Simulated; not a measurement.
**Rb_Al in Al2O3 (R-3c): charge-transition levels and formation energies**

Charge states of Rb_Al in Al2O3 (R-3c), set against the band edges. Model: a cell of 80 host atoms with 1 Al taken out and 1 Rb put in.

Main program and level: unnamed code; place-levels on PBEsol runs: charge-transition levels and formation energies with image-charge correction and potential alignment at the atomic sites; PAW set soft_1.

Experimental background.

“Multi-petahertz electron interference in Cr:Al2O3 solid-state material” (2018, pmc:5906618) quotes from earlier work for Al2O3, alpha (corundum) (high-purity reference sample): band gap (optical band gap of host from absorption) 8.7 eV [literature value quoted for a high-purity sample; optical absorption edge, temperature …].

### 1. Starting point

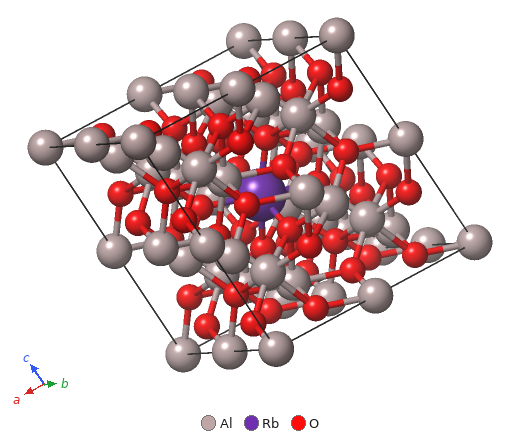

The starting structure, seen slightly off an axis (aluminium light grey, rubidium purple, oxygen red). Bonds to atoms that aren't drawn are left out. Some periodic images of atoms are drawn too.

The cell holds 80 atoms: 31 Al, 1 Rb and 48 O. Its edges and angles: a = 10.278 Å, b = 10.278 Å, c = 10.278 Å, α = 55.3°, β = 55.3°, γ = 55.3°. It derives from Al2O3 (space group R-3c). Nearest the centre at fractional (0.426, 0.426, 0.426): Rb2 at 0.00 Å, O49 at 1.86 Å, O20 at 1.86 Å, O26 at 1.86 Å, O47 at 1.97 Å, O25 at 1.97 Å, O18 at 1.97 Å, Al1 at 2.66 Å.

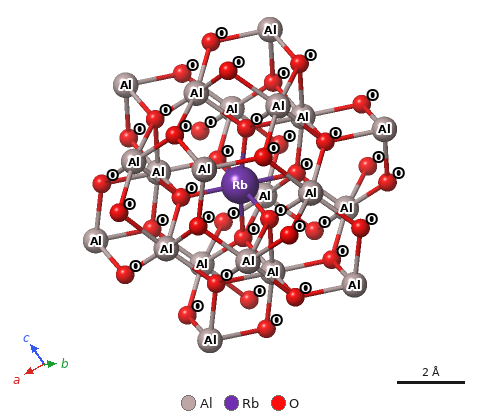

The atoms within 5 Å of the centre.

Screening for the image-charge correction: ε∞ = (3.29, 3.29, 3.26), ε0 = (9.66, 9.66, 11.75), from a response run on this crystal (DFPT, PBEsol) at that run's own cell.

The cell's shortest repeat is 9.5 Å.

### 2. What was run first

Levels follow from differences of total energies between charge states, each relaxed by itself.

Random displacements of about 0.05 Å break the site symmetry at the start, so that the relaxation can reach a distorted minimum if there is one. Forces are taken at one point at (¼, ¼, ¼). The cell holds 2 electrons more than the neutral one, with a uniform background that keeps it neutral on the whole.

The sampling was tested on the host first: at the k-points planned (1x1x1 shifted 0.25 0.25 0.25) its energy lies 0.004 eV an atom from the dense-mesh value, under the bound of 0.02 eV set for this test; that bounds the host's error, not the defect's.

One of the inputs; charge, spin and start change from state to state.

Input file qm2.relax/input.yaml:

```yaml
crystal:
  lattice:
    - [4.77330533, 2.75586912, 8.67524507]
    - [-4.77330533, 2.75586912, 8.67524507]
    - [0.0, -5.51173823, 8.67524507]
  atoms:
    - { symbol: Al, position: [0.3239766, 0.3239766, 0.3239766] }
    - { symbol: Rb, position: [0.4260234, 0.4260234, 0.4260234] }
[... 8 atom lines left out ...]
    - { symbol: Al, position: [0.3239766, 0.3239766, 0.8239766] }
[... 4 atom lines left out ...]
    - { symbol: O, position: [0.47208415, 0.125, 0.77791585] }
[... 1 atom line left out ...]
    - { symbol: O, position: [0.375, 0.22208415, 0.52791585] }
[... 1 atom line left out ...]
    - { symbol: O, position: [0.27791585, 0.47208415, 0.625] }
    - { symbol: Al, position: [0.3239766, 0.8239766, 0.3239766] }
[... 3 atom lines left out ...]
    - { symbol: O, position: [0.22208415, 0.52791585, 0.375] }
    - { symbol: O, position: [0.47208415, 0.625, 0.27791585] }
[... 2 atom lines left out ...]
    - { symbol: O, position: [0.125, 0.77791585, 0.47208415] }
[... 3 atom lines left out ...]
    - { symbol: Al, position: [0.0739766, 0.5739766, 0.5739766] }
[... 4 atom lines left out ...]
    - { symbol: O, position: [0.375, 0.72208415, 0.52791585] }
[... 2 atom lines left out ...]
    - { symbol: Al, position: [0.8239766, 0.3239766, 0.3239766] }
[... 5 atom lines left out ...]
    - { symbol: O, position: [0.52791585, 0.375, 0.22208415] }
[... 1 atom line left out ...]
    - { symbol: O, position: [0.625, 0.27791585, 0.47208415] }
    - { symbol: O, position: [0.77791585, 0.47208415, 0.125] }
[... 2 atom lines left out ...]
    - { symbol: Al, position: [0.5739766, 0.0739766, 0.5739766] }
[... 3 atom lines left out ...]
    - { symbol: O, position: [0.52791585, 0.375, 0.72208415] }
[... 5 atom lines left out ...]
    - { symbol: Al, position: [0.5739766, 0.5739766, 0.0739766] }
[... 1 atom line left out ...]
    - { symbol: O, position: [0.72208415, 0.52791585, 0.375] }
[... 14 atom lines left out ...]
    - { symbol: O, position: [0.77791585, 0.97208415, 0.625] }
  host:
    repeats: [2, 2, 2]
    atoms:
      - { symbol: Al, position: [0.6479532, 0.6479532, 0.6479532] }
      - { symbol: Al, position: [0.8520468, 0.8520468, 0.8520468] }
      # ... 8 more atoms of the perfect host
total_charge: -2
basis:
  ecutwfc: 420
  xc_grid: 2
hamiltonian:
  xc: pbesol
  pseudopotentials: { kind: paw, paw: { folder: soft_1 }, xc_functional: pbe }
kpoints:
  mp_grid: { grid: [1, 1, 1], shift: [0.25, 0.25, 0.25] }
scf:
  occupations: { method: fixed }
  max_iter: 60
output:
  forces: true
  charged_corrections:
    epsilon: [3.29, 3.29, 3.26]
    static_epsilon: [9.66, 9.66, 11.75]
    defect_position: [0.426023, 0.426023, 0.426023]
relax:
  f_tol: 0.02
  max_steps: 80
  random_displacement: { amplitude: 0.05, seed: 1596 }
checkpoint:
  write: "../qm2.relax.run"
  compress: false
  write_wavefunctions: true
  write_every: 100000
```

Launch:

```bash
dft run input.yaml --threads 4 --pin off --max-ram 7536MiB --backend cpu --events-out ev --progress --plain --runs-dir out
```

The relaxed structure is kept and the sampling changed to a 2×2×2 shifted mesh.

The run of this state that the levels use, under PBEsol:

Input file qm2.point/input.yaml:

```yaml
crystal:
  checkpoint: "../qm2.relax.run"
  host: checkpoint
total_charge: -2
basis:
  ecutwfc: 420
  xc_grid: 2
hamiltonian:
  xc: pbesol
  pseudopotentials: { kind: paw, paw: { folder: soft_1 }, xc_functional: pbe }
kpoints:
  mp_grid: { grid: [2, 2, 2], shift: [0.5, 0.5, 0.5] }
scf:
  occupations: { method: fermi_dirac, width: 0.01 }
  max_iter: 60
output:
  forces: true
  eigenvalues: true
  charged_corrections:
    epsilon: [3.29, 3.29, 3.26]
    static_epsilon: [9.66, 9.66, 11.75]
    defect_position: [0.426023, 0.426023, 0.426023]
  eigenstates: { localisation: true }
  populations: true
checkpoint:
  read: "../qm2.relax.run"
  write: "../qm2.point.run"
  compress: false
  write_wavefunctions: false
  write_every: 100000
```

Relaxations under PBEsol at one point at (¼, ¼, ¼); times on 4 threads of Arm Neoverse V2, shared host:

```
charge  moment (μB)  occupations    outcome  steps  largest displacement against the far atoms (Å)     time
    −2            0        fixed  converged      7                                            0.60     47 s
    −1            1        fixed  converged     13                                            0.62  3.8 min
     0            0        fixed  converged     12                                            0.60  1.8 min
     0            2        fixed  converged      9                                            0.59  2.2 min
    +1            1        fixed  converged     11                                            0.53  3.9 min
    +1            3        fixed  converged      7                                            0.50  1.8 min
```

Single points under PBEsol at a 2×2×2 shifted mesh; times on 4 threads of Arm Neoverse V2, shared host:

```
charge  moment (μB)  occupations    outcome     time
    −2            0  fermi-dirac  converged     25 s
    −1            1  fermi-dirac  converged  2.2 min
     0            0  fermi-dirac  converged     57 s
     0            2  fermi-dirac  converged  2.2 min
    +1            1  fermi-dirac  converged  2.5 min
    +1            3  fermi-dirac  converged    2 min
```

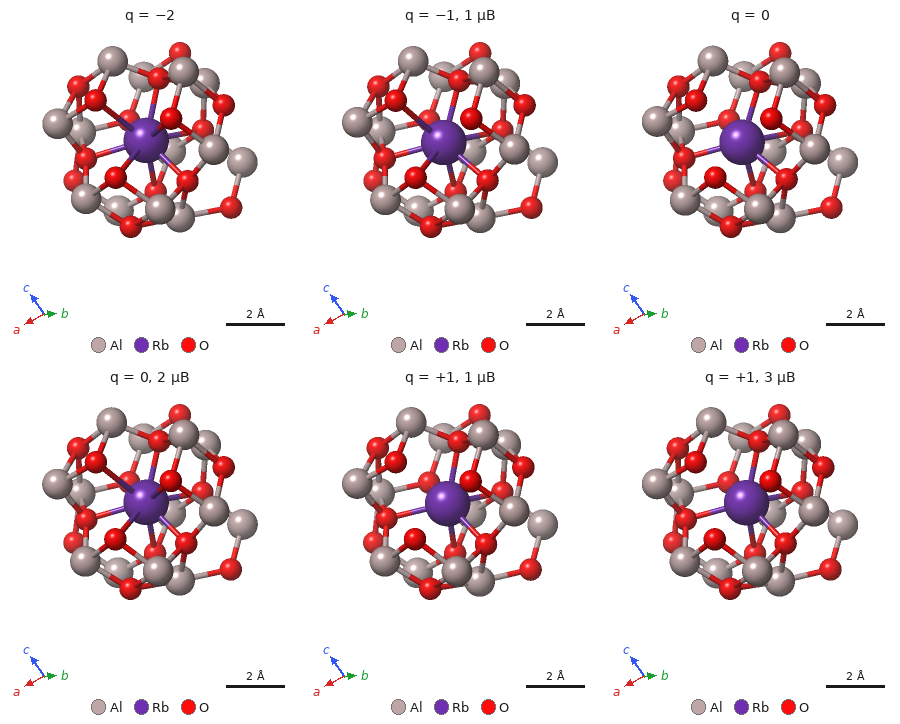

The structures near the centre after relaxation with PBEsol, by charge.

Distances (Å) from Rb2 to the nearest atoms after relaxation with PBEsol:

```
charge  moment (μB)      1.      2.      3.      4.      5.      6.
    −2            0  O 2.21  O 2.21  O 2.21  O 2.58  O 2.58  O 2.58
    −1            1  O 2.14  O 2.20  O 2.22  O 2.54  O 2.57  O 2.62
     0            0  O 2.10  O 2.20  O 2.20  O 2.52  O 2.52  O 2.61
     0            2  O 2.18  O 2.18  O 2.19  O 2.55  O 2.55  O 2.55
    +1            1  O 2.15  O 2.20  O 2.20  O 2.49  O 2.49  O 2.52
    +1            3  O 2.20  O 2.20  O 2.20  O 2.49  O 2.49  O 2.49
```

(Part 1 of 2 ends here.)

[Logs are printed without paths, hosts, clocks, repeated set-up lines and the standing remarks that a program may print on its own settings, such as how far it seeks lower states.]

[Hosts, paths, dates, database ids (printed as entryN), source tags and the programs' standing remarks are cut or masked in the printed files.]

[Where a table of states has a column of steps, it counts the stored structures, which are thinned; the runs took as many ionic steps or more.]

[A defect's name tells the site on which it was built; relaxed atoms can leave that site.]

[For some hosts the program warned that the k-mesh of the response run may be too coarse for force constants and the static dielectric constant; such warnings are not shown here.]
